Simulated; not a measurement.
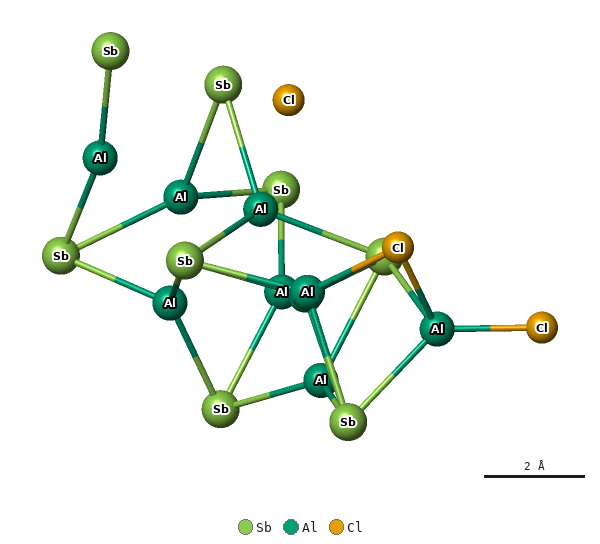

The structure as given in the input (ball-and-stick view, seen at a tilt). Sticks mark near contacts.

## Al9Sb8Cl3: single-point calculation

- system: Al9Sb8Cl3 (Al9Sb8 zinc blende off sphere)
- method: RKS RPBE/def2-SVP

Some settings of this run were made unusual or wrong on purpose. The geometry comes from this level: PBE-D4/def2-SVP.

**Input file**
```yaml
crystal:
  periodic: [false, false, false]
  atoms:
    - {symbol: Sb, position_ang: [-1.246633, -3.378762, 3.595850]}
    - {symbol: Sb, position_ang: [1.053068, -3.105543, 1.375914]}
    - {symbol: Sb, position_ang: [-1.790018, 3.372317, -2.264202]}
    - {symbol: Sb, position_ang: [0.762046, -0.121547, -2.364218]}
    - {symbol: Sb, position_ang: [-1.890866, 0.615644, 1.462820]}
    - {symbol: Sb, position_ang: [1.834216, 0.750282, 4.169783]}
    - {symbol: Sb, position_ang: [2.102613, 3.350556, 0.547478]}
    - {symbol: Sb, position_ang: [4.131986, -1.274286, 0.091506]}
    - {symbol: Al, position_ang: [-1.481431, 0.946936, -1.021510]}
    - {symbol: Al, position_ang: [-1.781431, 0.896936, -1.071510]}
    - {symbol: Al, position_ang: [0.321509, -0.698117, 0.223474]}
    - {symbol: Al, position_ang: [0.236771, -1.262629, 3.577857]}
    - {symbol: Al, position_ang: [2.528983, -0.785023, 1.981823]}
    - {symbol: Al, position_ang: [-1.275724, 1.242744, -3.743059]}
    - {symbol: Al, position_ang: [0.690921, 2.536730, -1.454679]}
    - {symbol: Al, position_ang: [2.651563, 0.814658, -0.301443]}
    - {symbol: Al, position_ang: [0.731864, 1.422321, 1.790099]}
    - {symbol: Cl, position_ang: [-3.099892, -2.845725, -0.214267]}
    - {symbol: Cl, position_ang: [-2.960843, -0.219331, -2.821088]}
    - {symbol: Cl, position_ang: [-1.120145, 0.908137, -5.825419]}
basis:
  gaussian: {orbitals: def2-SVP, fitting: {mean_field: def2-universal-jkfit}, final_grid: {core_spheres: 8, valence_spheres: 7, degree: 23}}
hamiltonian: {xc: {name: RPBE}, pseudopotentials: {relativity: scalar}}
scf: {omitted_lower_state_checks: [starts]}
output: {forces: true}
```

Hardware: 2 CPU threads, shared host.

Command:
```bash
dft run in.yaml --threads 2 --pin off --events-out ev --progress --plain --max-ram 31744MiB --backend cuda --devices 0, --max-vram 18GiB
```

**Log**
```
Functional definition: RPBE
  name "RPBE"
  cite "Hammer, Hansen & Nørskov, Phys. Rev. B 59, 7413 (1999) doi:10.1103/PhysRevB.59.7413"
  cite "Perdew, Burke & Ernzerhof, Phys. Rev. Lett. 77, 3865 (1996) doi:10.1103/PhysRevLett.77.3865"
  parameter kappa = 0.804
  parameter beta = 0.06672455060314922
  exchange = rpbe_x(kappa = kappa, mu = beta*pi^2/3)
  correlation = pbe_c(beta = beta)
these checks for a lower state are left out or cut short: starts
3280 factors; integrals over basis functions are off by at most 3.0e-2 eV
mean field evaluation 1: about -147640.2145 eV, gradient 9.9e1 eV
mean field evaluation 2: about -146334.8814 eV, gradient 4.6e2 eV
mean field evaluation 4: about -147344.7995 eV, gradient 2.2e2 eV
mean field evaluation 8: about -147673.7824 eV, gradient 5.6e0 eV
mean field evaluation 16: about -147674.0599 eV, gradient 1.7e-1 eV
mean field -147674.06085133 eV, -5426.9216392130 hartree, gradient 2.9e-6 eV, S^2 0.000000; 0 other end points of the search recorded, 0 dependent functions left out
the calculation of the forces begins
reference -147674.06091705 eV, -5426.9216416280 hartree; 176, 176 occupied and 248, 248 virtual orbitals, 3280 factors
Total energy: -147674.06091705 eV, -5426.9216416280 hartree
Relativity: scalar
Atom 0 at    -1.246633    -3.378762     3.595850 Å, force     0.277338     0.464828    -0.921570 eV/Å
Atom 1 at     1.053068    -3.105543     1.375914 Å, force    -0.407967     0.330201     0.451842 eV/Å
Atom 2 at    -1.790018     3.372317    -2.264202 Å, force     0.140351     0.890912    -0.271737 eV/Å
Atom 3 at     0.762046    -0.121547    -2.364218 Å, force     1.411273    -0.572966    -0.084801 eV/Å
Atom 4 at    -1.890866     0.615644     1.462820 Å, force     0.643702    -0.848585     0.541926 eV/Å
Atom 5 at     1.834216     0.750282     4.169783 Å, force    -0.003480     0.111437    -0.095536 eV/Å
Atom 6 at     2.102613     3.350556     0.547478 Å, force     0.342186     0.319508    -0.069435 eV/Å
Atom 7 at     4.131986    -1.274286     0.091506 Å, force     0.682942    -0.121783    -0.714940 eV/Å
Atom 8 at    -1.481431     0.946936    -1.021510 Å, force 12483.352477  2083.251321  2088.337108 eV/Å
Atom 9 at    -1.781431     0.896936    -1.071510 Å, force -12481.856074 -2081.041857 -2085.385999 eV/Å
Atom 10 at     0.321509    -0.698117     0.223474 Å, force    -0.452116    -1.301363     0.132865 eV/Å
Atom 11 at     0.236771    -1.262629     3.577857 Å, force    -0.194758    -0.289628    -0.183236 eV/Å
Atom 12 at     2.528983    -0.785023     1.981823 Å, force    -0.504109    -0.306203     0.969010 eV/Å
Atom 13 at    -1.275724     1.242744    -3.743059 Å, force    -0.277224    -0.446638     0.022723 eV/Å
Atom 14 at     0.690921     2.536730    -1.454679 Å, force    -1.915182    -1.041141    -0.532056 eV/Å
Atom 15 at     2.651563     0.814658    -0.301443 Å, force    -0.260277     0.416539    -0.244301 eV/Å
Atom 16 at     0.731864     1.422321     1.790099 Å, force    -0.212796     0.363004    -0.157997 eV/Å
Atom 17 at    -3.099892    -2.845725    -0.214267 Å, force     0.361964     0.309330     0.424018 eV/Å
Atom 18 at    -2.960843    -0.219331    -2.821088 Å, force    -1.221939    -0.583813    -1.967005 eV/Å
Atom 19 at    -1.120145     0.908137    -5.825419 Å, force     0.093688     0.096899    -0.250881 eV/Å
Dipole moment:     1.003280     1.201746     0.715991 e Å
Checks for a lower state left out: starts
```

**What the run reported**

- outcome: converged
- total energy: −147674.0609 eV
- SCF solution under orbital rotations: stable
- largest force (length of the vector): 12827.127 eV/Å
- dipole moment: 8.27 D
- wall time: 7 s (CPU time 11 s)
- peak memory: 0.99 GiB

**What went wrong**

This input holds a deliberate fault: two atoms are placed far too close. The run converged all the same; its numbers are those of the faulty input and shouldn't be used.

Hardware: one NVIDIA H100 GPU, with 2 threads of AMD EPYC 7R13. The machine and GPU were shared with other jobs. The program was a development build.
